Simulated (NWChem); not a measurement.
# HCN (hydrogen cyanide) at B3LYP/6-31G(d) (spherical functions)

Aim: a geometry optimisation of HCN (hydrogen cyanide). 

The calculation is run with NWChem 7.3.0.

8 further runs of the same task are left out: 1 that didn't finish, 7 set aside as unsound or not needed.

**Experimental background.**

NIST CCCBDB quotes, for the gas: dipole moment 2.98 D.

The runs below are set against these values where they give the same quantity.

## (1) Starting point

HCN: 3 atoms, total charge 0, spin state singlet. As SMILES, `C#N`. The shape is that of a PBE0-D4/def2-TZVP optimisation. The run starts from this shape.

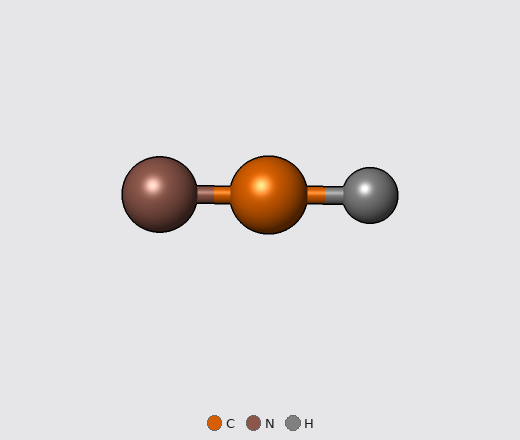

The structure, seen from a chosen angle (carbon orange, nitrogen brown, hydrogen grey).

## (2) A structure relaxation at B3LYP/6-31G(d) (spherical functions)

job.nw reads:

```
START job
TITLE "CHN"
memory 2200 mb

GEOMETRY units angstroms
  C       -0.005600      -0.024400      -0.005600
  N        0.252000       1.061000       0.255200
  H       -0.246400      -1.036600      -0.249500
END

BASIS "ao basis" spherical bse
  * library 6-31G*
END

DFT
  xc b3lyp
  mult 1
  grid lebedev 50 8
  convergence energy 1e-08
  iterations 100
  mulliken
  noprint "final vectors analysis"
END

DRIVER
  tight
  maxiter 40
END

TASK dft optimize
TASK dft frequencies
```

Launch:

```bash
$ nwchem job.nw > job.out
```

The program printed:

```text
[...]
 Group name             C4v
[...]
          Wavefunction type:  closed shell.
          No. of atoms     :     3
          No. of electrons :    14
[...]
          Charge           :     0
          Spin multiplicity:     1
[...]
          AO basis - number of functions:    30
[...]
              XC Information
              --------------
                         B3LYP Method XC Potential
                     Hartree-Fock (Exact) Exchange  0.200
                        Slater Exchange Functional  0.800 local
                    Becke 1988 Exchange Functional  0.720 non-local
              Lee-Yang-Parr Correlation Functional  0.810
                  VWN I RPA Correlation Functional  0.190 local
[...]
 d= 0,ls=0.0,diis     1    -93.3511992615 -1.17D+02  3.76D-02  4.81D-01     0.1
[...]
         Total DFT energy =      -93.419576773591
[...]
  wavefunction    = closed shell
[...]
@    0     -93.41957677  0.0D+00  0.02891  0.01341  0.00000  0.00000      0.7
[...]
         Total DFT energy =      -93.419604718348
[...]
@    1     -93.41988138 -3.0D-04  0.00194  0.00086  0.00573  0.01402      1.5
[...]
@    2     -93.41988494 -3.6D-06  0.00009  0.00004  0.00117  0.00287      2.0
[...]
         Total DFT energy =    -93.419884943895
[...]
@    3     -93.41988494 -7.8D-09  0.00000  0.00000  0.00006  0.00014      2.4
[...]
         Total DFT energy =      -93.419884938652
[...]
         Total DFT energy =    -93.419884938652
[...]
                         DFT ENERGY GRADIENTS
    atom               coordinates                        gradient
                 x          y          z           x          y          z
   1 C       0.000000   0.000000  -0.944377    0.000000   0.000000  -0.000004
   2 N       0.000000   0.000000   1.242031    0.000000   0.000000   0.000002
   3 H       0.000000   0.000000  -2.966837    0.000000   0.000000   0.000002
[...]
@    4     -93.41988494  5.2D-09  0.00000  0.00000  0.00000  0.00000      2.8
[...]
      Optimization converged
[...]
@    4     -93.41988494  5.2D-09  0.00000  0.00000  0.00000  0.00000      2.8
[...]
 d= 0,ls=0.0,diis     2    -93.4198846284 -2.60D-12  5.47D-08  1.83D-12     3.1
         Total DFT energy =      -93.419884628434
      One electron energy =     -172.729837097420
           Coulomb energy =       68.077239531431
    Exchange-Corr. energy =      -12.606718723675
 Nuclear repulsion energy =       23.839431661230
[...]
      Total Density - Mulliken Population Analysis
     ---------------------------------------------
    Atom       Charge   Shell Charges
 -----------   ------   -------------------------------------------------------
    1 C    6     5.98   2.00  0.71  1.99  0.43  0.81  0.03
    2 N    7     7.26   2.00  0.86  2.24  0.93  1.20  0.04
    3 H    1     0.75   0.50  0.25
[...]
 Zero-Point correction to Energy  =   10.337 kcal/mol  (  0.016474 au)
 Thermal correction to Energy     =   11.928 kcal/mol  (  0.019008 au)
 Thermal correction to Enthalpy   =   12.520 kcal/mol  (  0.019952 au)
 Total Entropy                    =   48.075 cal/mol-K
   - Translational                =   35.800 cal/mol-K (mol. weight =  27.0109)
   - Rotational                   =   11.810 cal/mol-K (symmetry #  =        1)
   - Vibrational                  =    0.465 cal/mol-K
 Cv (constant volume heat capacity) =    6.370 cal/mol-K
   - Translational                  =    2.979 cal/mol-K
   - Rotational                     =    1.986 cal/mol-K
   - Vibrational                    =    1.405 cal/mol-K
[...]
 Normal Eigenvalue ||           Projected Infra Red Intensities
  Mode   [cm**-1]  || [atomic units] [(debye/angs)**2] [(KM/mol)] [arbitrary]
 ------ ---------- || -------------- ----------------- ---------- -----------
    1       -0.000 ||    0.000000           0.000         0.000       0.000
    2       -0.000 ||    0.008123           0.187         7.918       3.814
    3       -0.000 ||    0.017318           0.400        16.882       8.131
    4       -0.000 ||    0.014588           0.337        14.221       6.849
    5        0.000 ||    0.023783           0.549        23.185      11.166
    6      770.846 ||    0.036064           0.832        35.157      16.932
    7      770.846 ||    0.036064           0.832        35.157      16.932
    8     2210.615 ||    0.001892           0.044         1.845       0.888
    9     3482.282 ||    0.053861           1.243        52.506      25.288
 ----------------------------------------------------------------------------
[...]
```

Run time: 9.9 s. Hardware: 1 thread of AMD EPYC 7R43 (Zen 3), shared host; peak memory 0.11 GiB.

The path in brief:

```
step  energy from the first frame kept (eV)
   0                                 0.0000
   1                                -0.0083
   2                                -0.0084
   3                                -0.0084
   4                                -0.0084
```

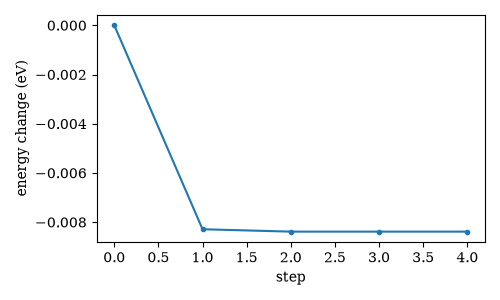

Energy along the run.

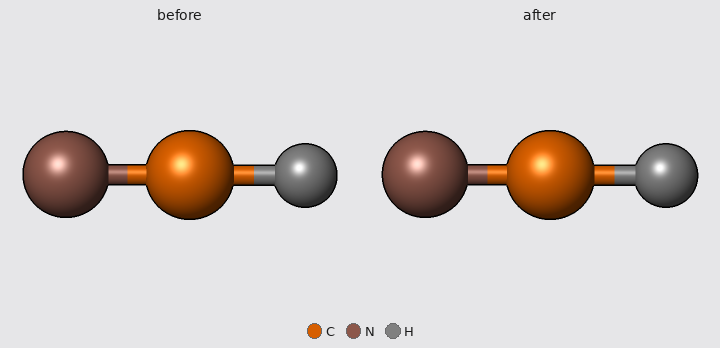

Before and after, at one scale.

After the run. Bond lengths: C1–N2 1.157 Å, C1–H3 1.070 Å. Angles: N2–C1–H3 180.0°.

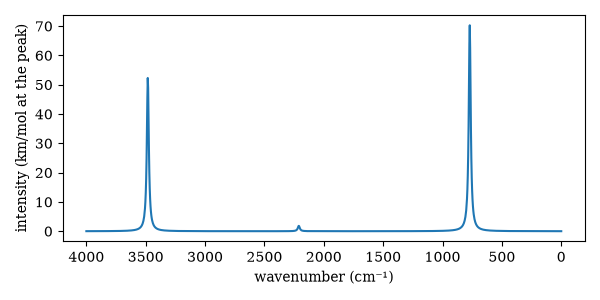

Harmonic infrared spectrum, unscaled, lines broadened by 10 cm⁻¹.

## (3) What came out

Level: B3LYP/6-31G* (spherical functions).

```
                                                 quantity             value
                                  total energy at the end      -93.41988 Eh
                                            dipole moment            2.90 D
                               lowest harmonic wavenumber          771 cm⁻¹
                              highest harmonic wavenumber         3482 cm⁻¹
                                        zero-point energy       43.3 kJ/mol
ideal-gas entropy at 298.15 K (symmetry number 1 as used)  48.1 cal/(mol K)
```

What this shows: At the final geometry: Bond lengths: C1–N2 1.157 Å, C1–H3 1.070 Å. Angles: N2–C1–H3 180.0°. All 4 modes are real, so the shape is a minimum at this level. The optimisation took 5 steps and changed the energy by -0.008 eV. Mulliken charges run from -0.26 on N2 to +0.25 on H3. Experiment gives 2.98 D for the dipole moment (NIST CCCBDB), so the computed value is 0.08 D (2.7 %) too low.
